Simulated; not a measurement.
## Geometry relaxation, with input and output: MnIr (part 1 of 2)

MnIr (P4/mmm, 2 atoms in the cell), computed with DFT PBEsol, scalar-relativistic, plane waves, PAW, spin-polarised.

The structure derives from an entry of the Crystallography Open Database. It belongs to a series of runs on one base structure; here: relaxed at 15 GPa. Figures and captions count atoms from 1; the log counts them from 0 in places.

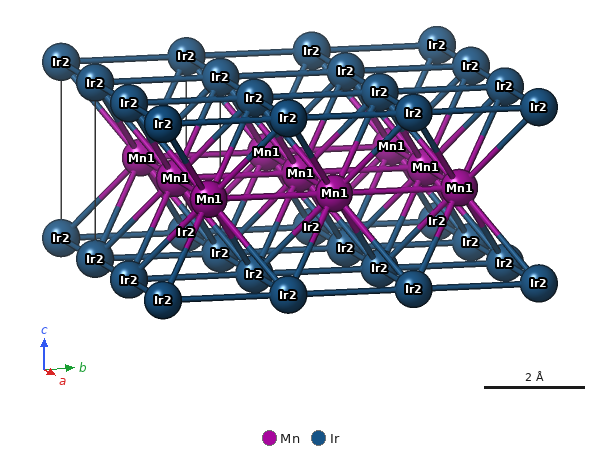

Figure 1. The starting structure (ball-and-stick view of the cell of the calculation, repeated 3 × 3 × 1, seen slightly off an axis; atoms are numbered from 1 in the order of the input).

## The input
```yaml
crystal:
  lattice:
    - [2.6107601395, 0.0, 0.0]
    - [0.0, 2.6107601395, 0.0]
    - [0.0, 0.0, 3.5947696721]
  atoms:
    - { symbol: Mn, position: [0.5, 0.5, 0.5], spin: 1.23 }
    - { symbol: Ir, position: [0.0, 0.0, 0.0] }
basis:
  ecutwfc: 420
kpoints:
  mp_grid: { grid: [16, 16, 12] }
hamiltonian:
  xc: pbesol
scf:
  occupations: { method: gaussian, width: 0.2 }
output:
  forces: true
  stress: true
  eigenvalues: true
  populations: true
  write_density: true
  write_potential: true
  elf: true
  volumetric_format: npy
magnetization:
  spin_polarized: true
relax:
  adjacent_minimum: "off"
  f_tol: 0.001
  max_steps: 60
  cell: { stress_tol: 0.02, p_target: 15.0 }
```

Machine: 1 thread of Intel Xeon @ 2.50GHz (Skylake/Cascade Lake), 192 GiB of memory available, shared host.

Launch command:
```bash
dft run input.yaml --threads 1 --pin off --max-ram 3072MiB --backend cpu --events-out ev --progress --plain --runs-dir out
```

## What the program printed
```
Engine: dft, x86_64-unknown-linux-gnu
Pseudopotentials: kind: paw
Pseudopotential: Mn, paw, valence charge 15, recommended cutoff 420 eV (normal), Mn.paw
Pseudopotential: Ir, paw, valence charge 17, recommended cutoff 420 eV (normal), Ir.paw
Functional definition: PBEsol
  exchange = pbesol_x
  correlation = pbesol_c
Crystal: 2 atoms, lattice volume = 24.502 Å³
Basis set: ecut = 420 eV, 489 PW (Γ), exchange–correlation on 36×36×50 points (8 copies of the dense FFT grid, shifted against one another)
Bands: 21, of which v1, the nominal top of the filled ones, is band 16 counted from 1 (15 counted from 0)
Symmetry: 16 space group operations
Space group: P4/mmm (ITA 123), of the structure as read, at distance tolerance 2.9e-5 Å
Magnetic group: BNS 123.339 (UNI 999), of the structure as read, at distance tolerance 2.9e-5 Å
k-points: 315 of 3072
Non-local potential: Mn, projectors of the file, l = 0: 3, l = 1: 2, l = 2: 3, l = 3: 1
Non-local potential: Ir, projectors of the file, l = 0: 3, l = 1: 2, l = 2: 2, l = 3: 1
PAW form: soft (Blöchl's): semilocal exchange-correlation on the pseudo side does not see the compensation charge
PAW frozen core: Mn, regenerated for the run's functional, and the local potential with it (the file was generated under x = pbe(κ = 0.804, μ = 0.2195149727645171), c = pbe(β = 0.06672455060314922))
PAW frozen core: Ir, regenerated for the run's functional, and the local potential with it (the file was generated under x = pbe(κ = 0.804, μ = 0.2195149727645171), c = pbe(β = 0.06672455060314922))
PAW one-centre angular grid: Mn, 590 points (default); XC on 64 Gauss nodes
PAW one-centre angular grid: Ir, 590 points (default); XC on 64 Gauss nodes
Initial density: superposition of atomic densities (chi_scale 0.1, normalization cell)
Starting moments: Σ|m| = 1.23 μB on 1 of 2 sites
Initial wavefunctions: pseudopotential atomic-orbital guess
Functional: x = pbesol(κ = 0.804, μ = 0.12345679012345678), c = pbesol(β = 0.046)
SCF iter   1: F=—  HF=-15669.016844 eV  |F-HF|=—  |Δ(HF+E_count)|=         —  Δρ=7.19e-2 (↑7.19e-2 ↓6.25e-2)  dr2=3.36e0  dr2_m=3.82e-2  M=0.996 μB ∫|m|=1.172 μB  β_m=0.30  ethr=3.10e-3  ⟨swp⟩=4.2  Hψ=48124  notcnv=0
Mixer restart at iter 1: flushing history
preconditioner: auto → none  [metal: Δε(μ)=0.007 eV  Ē_g=7.698 eV  σ=0.200 eV  W_gap=0.02  n_scr=6 (ndim 8)  ℏωp=30.0 eV  f_vac=0.000  D(μ)=1.63/eV (n_scr^D=18)  sad-step TF]
SCF iter   2: F=—  HF=-15667.494739 eV  |F-HF|=—  |Δ(HF+E_count)|=    1.52e0  Δρ=2.67e-2 (↑2.56e-2 ↓2.67e-2)  dr2=5.15e-1  dr2_m=2.07e-2  M=1.031 μB ∫|m|=1.233 μB  β_m=0.35  ethr=3.10e-3  ⟨swp⟩=2.3  Hψ=25099  notcnv=0  defer=213
SCF iter   3: F=—  HF=-15667.668766 eV  |F-HF|=—  |Δ(HF+E_count)|=   1.74e-1  Δρ=1.08e-2 (↑9.96e-3 ↓1.08e-2)  dr2=2.10e-2  dr2_m=1.22e-2  M=1.054 μB ∫|m|=1.257 μB  β_m=0.38  ethr=1.61e-3  ⟨swp⟩=2.0  Hψ=21406  notcnv=0  defer=190
SCF iter   4: F=—  HF=-15667.832527 eV  |F-HF|=—  |Δ(HF+E_count)|=         —  Δρ=1.71e-2 (↑1.71e-2 ↓8.01e-3)  dr2=1.34e-1  dr2_m=1.06e-2  M=1.076 μB ∫|m|=1.304 μB  β_m=0.38  ethr=6.55e-5  ⟨swp⟩=2.1  Hψ=22110  notcnv=0  defer=158
Mixer restart at iter 4: flushing history
SCF iter   5: F=—  HF=-15668.054882 eV  |F-HF|=—  |Δ(HF+E_count)|=   2.22e-1  Δρ=9.11e-3 (↑8.09e-3 ↓9.11e-3)  dr2=8.27e-2  dr2_m=1.73e-3  M=1.055 μB ∫|m|=1.271 μB  β_m=0.31  ethr=6.55e-5  ⟨swp⟩=2.6  Hψ=26474  notcnv=0  defer=161
SCF iter   6: F=—  HF=-15668.007901 eV  |F-HF|=—  |Δ(HF+E_count)|=   4.70e-2  Δρ=8.29e-3 (↑8.29e-3 ↓4.23e-3)  dr2=3.37e-2  dr2_m=2.75e-3  M=1.065 μB ∫|m|=1.295 μB  β_m=0.37  ethr=6.55e-5  ⟨swp⟩=2.6  Hψ=28275  notcnv=0  defer=157
SCF iter   7: F=—  HF=-15668.084885 eV  |F-HF|=—  |Δ(HF+E_count)|=   7.70e-2  Δρ=4.85e-3 (↑4.85e-3 ↓3.20e-3)  dr2=1.77e-2  dr2_m=5.09e-4  M=1.057 μB ∫|m|=1.291 μB  β_m=0.66  ethr=6.55e-5  ⟨swp⟩=2.0  Hψ=20756  notcnv=0  defer=157
SCF iter   8: F=—  HF=-15668.112181 eV  |F-HF|=—  |Δ(HF+E_count)|=   2.73e-2  Δρ=1.44e-3 (↑1.44e-3 ↓1.23e-3)  dr2=2.07e-3  dr2_m=2.66e-5  M=1.049 μB ∫|m|=1.282 μB  β_m=0.82  ethr=5.53e-5  ⟨swp⟩=2.0  Hψ=20235  notcnv=0  defer=157
SCF iter   9: F=—  HF=-15668.114261 eV  |F-HF|=—  |Δ(HF+E_count)|=   2.08e-3  Δρ=1.91e-4 (↑1.44e-4 ↓1.91e-4)  dr2=1.89e-5  dr2_m=3.90e-6  M=1.044 μB ∫|m|=1.277 μB  β_m=0.81  ethr=6.48e-6  ⟨swp⟩=1.8  Hψ=18954  notcnv=0  defer=152
SCF iter  10: F=—  HF=-15668.114276 eV  |F-HF|=—  |Δ(HF+E_count)|=   1.54e-5  Δρ=2.30e-4 (↑2.30e-4 ↓2.02e-4)  dr2=4.27e-5  dr2_m=1.45e-7  M=1.044 μB ∫|m|=1.277 μB  β_m=0.81  ethr=5.89e-8  ⟨swp⟩=2.7  Hψ=23735  notcnv=0  defer=149
SCF iter  11: F=—  HF=-15668.114281 eV  |F-HF|=—  |Δ(HF+E_count)|=   4.62e-6  Δρ=2.80e-5 (↑2.80e-5 ↓2.27e-5)  dr2=1.21e-7  dr2_m=1.24e-7  M=1.043 μB ∫|m|=1.276 μB  β_m=0.80  ethr=5.89e-8  ⟨swp⟩=2.0  Hψ=19897  notcnv=0  defer=149
SCF iter  12: F=—  HF=-15668.114281 eV  |F-HF|=—  |Δ(HF+E_count)|=   1.16e-8  Δρ=4.95e-6 (↑4.82e-6 ↓4.95e-6)  dr2=1.75e-8  dr2_m=9.69e-10  M=1.043 μB ∫|m|=1.276 μB  β_m=0.72  ethr=3.77e-10  ⟨swp⟩=2.3  Hψ=21751  notcnv=0  defer=149
SCF iter  13: F=-15668.114281 eV  HF=-15668.114281 eV  |F-HF|=4.52e-9  |Δ(HF+E_count)|=   1.22e-9  Δρ=2.30e-6 (↑2.30e-6 ↓2.02e-6)  dr2=4.88e-9  dr2_m=1.28e-10  M=1.043 μB ∫|m|=1.276 μB  ethr=5.48e-11  ⟨swp⟩=6.1  Hψ=75075  notcnv=0
SCF 1 converged in 13 iterations: F = -15668.114281 eV  dr2 = 4.88e-9
  greatest PAW one-centre occupation: 1.000 electrons in one spin orbital (limit 2), on the Mn atom at site 0 (counted from 0), in its partial waves of l = 0
relax step   1: F+E_penalty+E_count = -15668.11428086 eV  Δ(F+E_penalty+E_count) = +0.000e0 eV  max|allowed force component| = 2.209e-29 eV/Å  Δτ_max = 0.0000 Å  P = +5.006 GPa  Ω = 24.502 Å³  (13 SCF iters, dr2 threshold 1.00e-7 eV, accepted)
Crystal: 2 atoms, lattice volume = 23.518 Å³
Basis set: ecut = 420 eV, 479 PW (Γ), exchange–correlation on 36×36×50 points (8 copies of the dense FFT grid, shifted against one another)
Initial density: handed on by an earlier stage of this run
Starting moments: Σ|m| = 1.23 μB on 1 of 2 sites; this step starts from the density that it was given
Initial wavefunctions: those handed on with the density
iter 1 solved again at ethr=5.30e-5 eV; its pass at ethr=3.10e-3 eV (dr2=1.70e-2 eV) is discarded
SCF iter   1: F=—  HF=-15668.041106 eV  |F-HF|=—  |Δ(HF+E_count)|=         —  Δρ=1.51e-2 (↑1.51e-2 ↓6.44e-3)  dr2=1.69e-2  dr2_m=2.42e-2  M=0.926 μB ∫|m|=1.125 μB  β_m=0.30  ethr=5.30e-5  ⟨swp⟩=1.0  Hψ=66776  notcnv=0
preconditioner: auto → none  [metal: Δε(μ)=0.002 eV  Ē_g=7.696 eV  σ=0.200 eV  W_gap=0.01  n_scr=6 (ndim 8)  ℏωp=30.6 eV  f_vac=0.000  D(μ)=1.92/eV (n_scr^D=20)]
SCF iter   2: F=—  HF=-15668.030326 eV  |F-HF|=—  |Δ(HF+E_count)|=   1.08e-2  Δρ=1.01e-2 (↑4.68e-3 ↓1.01e-2)  dr2=1.62e-2  dr2_m=1.07e-2  M=0.926 μB ∫|m|=1.128 μB  β_m=0.35  ethr=5.29e-5  ⟨swp⟩=2.4  Hψ=21386  notcnv=0
SCF iter   3: F=—  HF=-15668.040775 eV  |F-HF|=—  |Δ(HF+E_count)|=   1.04e-2  Δρ=9.41e-3 (↑9.41e-3 ↓3.56e-3)  dr2=1.27e-2  dr2_m=8.43e-3  M=0.915 μB ∫|m|=1.107 μB  β_m=0.21  ethr=5.07e-5  ⟨swp⟩=2.0  Hψ=21168  notcnv=0
SCF iter   4: F=—  HF=-15668.038154 eV  |F-HF|=—  |Δ(HF+E_count)|=   2.62e-3  Δρ=4.41e-3 (↑3.54e-3 ↓4.41e-3)  dr2=2.56e-4  dr2_m=3.39e-3  M=0.902 μB ∫|m|=1.091 μB  β_m=0.14  ethr=3.97e-5  ⟨swp⟩=1.0  Hψ=17589  notcnv=0
SCF iter   5: F=—  HF=-15668.039181 eV  |F-HF|=—  |Δ(HF+E_count)|=   1.03e-3  Δρ=2.76e-3 (↑2.30e-3 ↓2.76e-3)  dr2=2.45e-4  dr2_m=1.33e-3  M=0.891 μB ∫|m|=1.075 μB  β_m=0.40  ethr=8.00e-7  ⟨swp⟩=2.0  Hψ=19295  notcnv=0
SCF iter   6: F=—  HF=-15668.039096 eV  |F-HF|=—  |Δ(HF+E_count)|=   8.55e-5  Δρ=3.19e-4 (↑3.19e-4 ↓1.54e-4)  dr2=4.47e-5  dr2_m=4.08e-6  M=0.861 μB ∫|m|=1.033 μB  β_m=0.53  ethr=7.66e-7  ⟨swp⟩=2.3  Hψ=22407  notcnv=0
SCF iter   7: F=—  HF=-15668.039206 eV  |F-HF|=—  |Δ(HF+E_count)|=   1.10e-4  Δρ=2.94e-4 (↑2.94e-4 ↓1.80e-4)  dr2=6.44e-5  dr2_m=1.29e-6  M=0.861 μB ∫|m|=1.033 μB  β_m=0.53  ethr=1.40e-7  ⟨swp⟩=1.7  Hψ=14316  notcnv=0
SCF iter   8: F=—  HF=-15668.039271 eV  |F-HF|=—  |Δ(HF+E_count)|=   6.42e-5  Δρ=1.10e-4 (↑1.10e-4 ↓7.69e-5)  dr2=9.85e-6  dr2_m=1.07e-7  M=0.861 μB ∫|m|=1.033 μB  β_m=0.61  ethr=1.40e-7  ⟨swp⟩=2.0  Hψ=17802  notcnv=0
SCF iter   9: F=—  HF=-15668.039276 eV  |F-HF|=—  |Δ(HF+E_count)|=   5.85e-6  Δρ=1.50e-5 (↑1.50e-5 ↓4.85e-6)  dr2=8.36e-8  dr2_m=9.97e-9  M=0.861 μB ∫|m|=1.033 μB  β_m=0.65  ethr=3.08e-8  ⟨swp⟩=2.0  Hψ=17081  notcnv=0
SCF iter  10: F=—  HF=-15668.039277 eV  |F-HF|=—  |Δ(HF+E_count)|=   1.21e-7  Δρ=7.13e-6 (↑7.13e-6 ↓6.42e-6)  dr2=5.19e-8  dr2_m=4.99e-10  M=0.861 μB ∫|m|=1.033 μB  β_m=0.69  ethr=2.61e-10  ⟨swp⟩=2.1  Hψ=18014  notcnv=0
SCF iter  11: F=-15668.039277 eV  HF=-15668.039277 eV  |F-HF|=1.66e-10  |Δ(HF+E_count)|=   2.29e-8  Δρ=1.08e-6 (↑9.51e-7 ↓1.08e-6)  dr2=2.20e-10  dr2_m=4.94e-11  M=0.861 μB ∫|m|=1.033 μB  ethr=1.62e-10  ⟨swp⟩=5.9  Hψ=75552  notcnv=0
SCF 2 converged in 11 iterations: F = -15668.039277 eV  dr2 = 2.20e-10
relax step   2: F+E_penalty+E_count = -15668.03927656 eV  Δ(F+E_penalty+E_count) = +7.500e-2 eV  max|allowed force component| = 2.201e-28 eV/Å  Δτ_max = 0.0000 Å  P = +20.081 GPa  Ω = 23.518 Å³  energy of the carried Pulay correction = +3.872e-4 eV  (11 SCF iters, dr2 threshold 2.00e-7 eV, accepted)
Crystal: 2 atoms, lattice volume = 23.839 Å³
Basis set: ecut = 420 eV, 487 PW (Γ), exchange–correlation on 36×36×50 points (8 copies of the dense FFT grid, shifted against one another)
iter 1 solved again at ethr=1.28e-5 eV; its pass at ethr=3.10e-3 eV (dr2=4.08e-3 eV) is discarded
SCF iter   1: F=—  HF=-15668.074150 eV  |F-HF|=—  |Δ(HF+E_count)|=         —  Δρ=5.49e-3 (↑5.49e-3 ↓1.53e-3)  dr2=4.08e-3  dr2_m=2.53e-3  M=0.898 μB ∫|m|=1.079 μB  β_m=0.65  ethr=1.28e-5  ⟨swp⟩=1.2  Hψ=63718  notcnv=0
preconditioner: auto → none  [metal: Δε(μ)=0.002 eV  Ē_g=7.544 eV  σ=0.200 eV  W_gap=0.01  n_scr=2 (ndim 8)  ℏωp=30.4 eV  f_vac=0.000  D(μ)=2.04/eV (n_scr^D=28)]
SCF iter   2: F=—  HF=-15668.073223 eV  |F-HF|=—  |Δ(HF+E_count)|=   9.26e-4  Δρ=3.46e-3 (↑3.35e-3 ↓3.46e-3)  dr2=1.12e-2  dr2_m=7.78e-6  M=0.889 μB ∫|m|=1.066 μB  β_m=0.33  ethr=1.27e-5  ⟨swp⟩=2.1  Hψ=25413  notcnv=0
SCF iter   3: F=—  HF=-15668.072706 eV  |F-HF|=—  |Δ(HF+E_count)|=   5.17e-4  Δρ=1.78e-3 (↑1.78e-3 ↓1.74e-3)  dr2=1.17e-5  dr2_m=6.70e-4  M=0.899 μB ∫|m|=1.080 μB  β_m=0.37  ethr=1.27e-5  ⟨swp⟩=2.1  Hψ=22880  notcnv=0
SCF iter   4: F=—  HF=-15668.073511 eV  |F-HF|=—  |Δ(HF+E_count)|=   8.05e-4  Δρ=1.40e-3 (↑1.26e-3 ↓1.40e-3)  dr2=1.68e-4  dr2_m=3.69e-4  M=0.910 μB ∫|m|=1.093 μB  β_m=0.18  ethr=3.66e-8  ⟨swp⟩=2.2  Hψ=26763  notcnv=0
SCF iter   5: F=—  HF=-15668.073957 eV  |F-HF|=—  |Δ(HF+E_count)|=   4.46e-4  Δρ=8.85e-4 (↑5.95e-4 ↓8.85e-4)  dr2=3.78e-5  dr2_m=1.16e-4  M=0.916 μB ∫|m|=1.102 μB  β_m=0.45  ethr=3.66e-8  ⟨swp⟩=2.9  Hψ=26446  notcnv=0  defer=6
SCF iter   6: F=—  HF=-15668.074112 eV  |F-HF|=—  |Δ(HF+E_count)|=   1.55e-4  Δρ=1.94e-4 (↑1.94e-4 ↓7.19e-5)  dr2=1.78e-5  dr2_m=1.23e-6  M=0.931 μB ∫|m|=1.121 μB  β_m=0.67  ethr=3.66e-8  ⟨swp⟩=2.9  Hψ=26293  notcnv=0  defer=20
SCF iter   7: F=—  HF=-15668.074129 eV  |F-HF|=—  |Δ(HF+E_count)|=   1.63e-5  Δρ=1.03e-4 (↑1.03e-4 ↓5.70e-5)  dr2=6.89e-6  dr2_m=1.83e-7  M=0.930 μB ∫|m|=1.121 μB  β_m=0.83  ethr=3.66e-8  ⟨swp⟩=1.9  Hψ=17829  notcnv=0  defer=17
SCF iter   8: F=—  HF=-15668.074141 eV  |F-HF|=—  |Δ(HF+E_count)|=   1.29e-5  Δρ=3.60e-5 (↑3.60e-5 ↓3.40e-5)  dr2=1.48e-6  dr2_m=2.69e-9  M=0.929 μB ∫|m|=1.120 μB  β_m=0.83  ethr=2.15e-8  ⟨swp⟩=2.0  Hψ=18694  notcnv=0  defer=15
SCF iter   9: F=—  HF=-15668.074143 eV  |F-HF|=—  |Δ(HF+E_count)|=   1.88e-6  Δρ=1.40e-5 (↑1.14e-5 ↓1.40e-5)  dr2=1.94e-7  dr2_m=9.62e-10  M=0.929 μB ∫|m|=1.120 μB  β_m=0.80  ethr=4.63e-9  ⟨swp⟩=2.0  Hψ=18433  notcnv=0  defer=13
SCF iter  10: F=—  HF=-15668.074144 eV  |F-HF|=—  |Δ(HF+E_count)|=   2.93e-7  Δρ=4.87e-6 (↑3.32e-6 ↓4.87e-6)  dr2=2.12e-8  dr2_m=2.58e-10  M=0.929 μB ∫|m|=1.120 μB  β_m=0.90  ethr=6.07e-10  ⟨swp⟩=2.0  Hψ=19162  notcnv=0  defer=13
SCF iter  11: F=-15668.074144 eV  HF=-15668.074144 eV  |F-HF|=2.92e-8  |Δ(HF+E_count)|=   4.33e-8  Δρ=5.31e-6 (↑4.67e-6 ↓5.31e-6)  dr2=3.12e-8  dr2_m=4.86e-11  M=0.929 μB ∫|m|=1.119 μB  ethr=6.61e-11  ⟨swp⟩=5.7  Hψ=78086  notcnv=0
the search or the solves at the SCF's close seem to have found levels that the self-consistency loop had missed (the run counts 1). By its estimate they hold under 1e-12 electrons; where the run keeps them, the occupations were computed again with them
SCF 3 converged in 11 iterations: F = -15668.074144 eV  dr2 = 3.12e-8
relax step   3: F+E_penalty+E_count = -15668.07414361 eV  Δ(F+E_penalty+E_count) = -3.487e-2 eV  max|allowed force component| = 1.006e-29 eV/Å  Δτ_max = 0.0000 Å  P = +14.764 GPa  Ω = 23.839 Å³  energy of the carried Pulay correction = +2.579e-4 eV  (11 SCF iters, dr2 threshold 2.00e-7 eV, accepted)
Crystal: 2 atoms, lattice volume = 23.825 Å³
iter 1 solved again at ethr=2.26e-8 eV; its pass at ethr=3.10e-3 eV (dr2=7.23e-6 eV) is discarded
SCF iter   1: F=—  HF=-15668.072811 eV  |F-HF|=—  |Δ(HF+E_count)|=         —  Δρ=2.46e-4 (↑2.46e-4 ↓7.12e-5)  dr2=7.83e-6  dr2_m=5.19e-6  M=0.927 μB ∫|m|=1.117 μB  β_m=0.65  ethr=2.26e-8  ⟨swp⟩=2.3  Hψ=62254  notcnv=0
preconditioner: auto → none  [metal: Δε(μ)=0.004 eV  Ē_g=7.559 eV  σ=0.200 eV  W_gap=0.01  n_scr=2 (ndim 8)  ℏωp=30.4 eV  f_vac=0.000  D(μ)=1.99/eV (n_scr^D=28)]
SCF iter   2: F=—  HF=-15668.072809 eV  |F-HF|=—  |Δ(HF+E_count)|=   1.80e-6  Δρ=1.49e-4 (↑1.49e-4 ↓1.49e-4)  dr2=2.13e-5  dr2_m=1.13e-8  M=0.927 μB ∫|m|=1.118 μB  β_m=0.30  ethr=2.26e-8  ⟨swp⟩=2.1  Hψ=23126  notcnv=0
SCF iter   3: F=—  HF=-15668.072808 eV  |F-HF|=—  |Δ(HF+E_count)|=   1.13e-6  Δρ=8.09e-5 (↑6.96e-5 ↓8.09e-5)  dr2=8.52e-8  dr2_m=1.22e-6  M=0.927 μB ∫|m|=1.117 μB  β_m=0.58  ethr=2.26e-8  ⟨swp⟩=2.0  Hψ=21498  notcnv=0
SCF iter   4: F=—  HF=-15668.072811 eV  |F-HF|=—  |Δ(HF+E_count)|=   2.63e-6  Δρ=5.87e-5 (↑5.87e-5 ↓4.73e-5)  dr2=2.82e-7  dr2_m=5.62e-7  M=0.926 μB ∫|m|=1.116 μB  β_m=0.47  ethr=2.66e-10  ⟨swp⟩=2.8  Hψ=24524  notcnv=0
SCF iter   5: F=—  HF=-15668.072811 eV  |F-HF|=—  |Δ(HF+E_count)|=   1.89e-7  Δρ=1.37e-5 (↑1.37e-5 ↓1.04e-5)  dr2=9.96e-8  dr2_m=1.09e-8  M=0.926 μB ∫|m|=1.116 μB  β_m=0.57  ethr=2.66e-10  ⟨swp⟩=2.7  Hψ=25407  notcnv=0
SCF iter   6: F=—  HF=-15668.072811 eV  |F-HF|=—  |Δ(HF+E_count)|=   3.75e-8  Δρ=5.34e-6 (↑5.34e-6 ↓2.51e-6)  dr2=1.20e-8  dr2_m=1.13e-9  M=0.926 μB ∫|m|=1.116 μB  β_m=0.64  ethr=2.66e-10  ⟨swp⟩=2.0  Hψ=17696  notcnv=0
SCF iter   7: F=—  HF=-15668.072811 eV  |F-HF|=—  |Δ(HF+E_count)|=   5.84e-8  Δρ=4.63e-6 (↑4.63e-6 ↓3.26e-6)  dr2=1.78e-8  dr2_m=1.83e-10  M=0.926 μB ∫|m|=1.116 μB  β_m=0.77  ethr=3.74e-11  ⟨swp⟩=2.1  Hψ=18231  notcnv=0
SCF iter   8: F=—  HF=-15668.072811 eV  |F-HF|=—  |Δ(HF+E_count)|=   3.85e-8  Δρ=2.05e-6 (↑2.05e-6 ↓1.73e-6)  dr2=4.36e-9  dr2_m=1.06e-11  M=0.926 μB ∫|m|=1.116 μB  β_m=0.80  ethr=3.74e-11  ⟨swp⟩=2.0  Hψ=20080  notcnv=0
SCF iter   9: F=-15668.072811 eV  HF=-15668.072811 eV  |F-HF|=2.73e-8  |Δ(HF+E_count)|=   9.34e-9  Δρ=5.13e-6 (↑4.52e-6 ↓5.13e-6)  dr2=2.91e-8  dr2_m=4.12e-11  M=0.926 μB ∫|m|=1.116 μB  ethr=1.36e-11  ⟨swp⟩=4.9  Hψ=69000  notcnv=0
SCF 4 converged in 9 iterations: F = -15668.072811 eV  dr2 = 2.91e-8
```

Time and hardware: the PBEsol cell relaxation behind this (2 atoms in its input) took 3.6 min (wall time) on one thread of Intel Xeon Platinum 8259CL (Skylake/Cascade Lake). The machine was shared, so the time is rough. The program was a development build.
